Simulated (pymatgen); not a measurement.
# X-ray powder lines of CsPbBr₃

CsPbBr₃ in the cubic space group Pm3̄m; a = 5.870 Å. This is a computed pattern, not a measured one: kinematic X-ray intensities for Mo Kα radiation (0.7107 Å) from 0° to 35°, with B factors of 0.3 to 0.4 Å² and neutral spherical atoms. Lines under 0.5 % of the strongest are left out. Each line is drawn as a peak 0.14° wide.

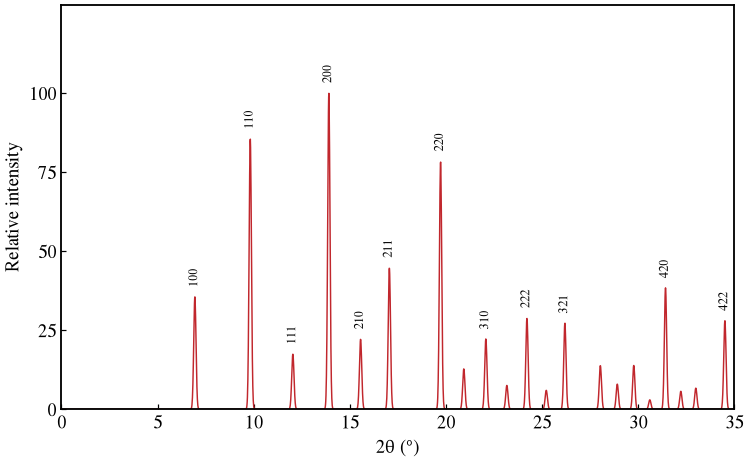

The strongest line is (200) at 2θ = 13.91°, which by Bragg's law belongs to a spacing of 2.935 Å. The next strongest, (110) at 9.82°, reaches 86 % of it. In a cubic cell a = d√(h² + k² + l²); (221) at 20.93° has d = 1.9567 Å and so gives a = 1.9567 × √9 = 5.870 Å. Towards low angles the pattern ends with (100) at 6.94°, from planes 5.870 Å apart.

Cost of the run (pymatgen, X-ray powder pattern, CsPbBr3): 1.4 s of wall time on 1 thread of Arm Neoverse V1, shared host.
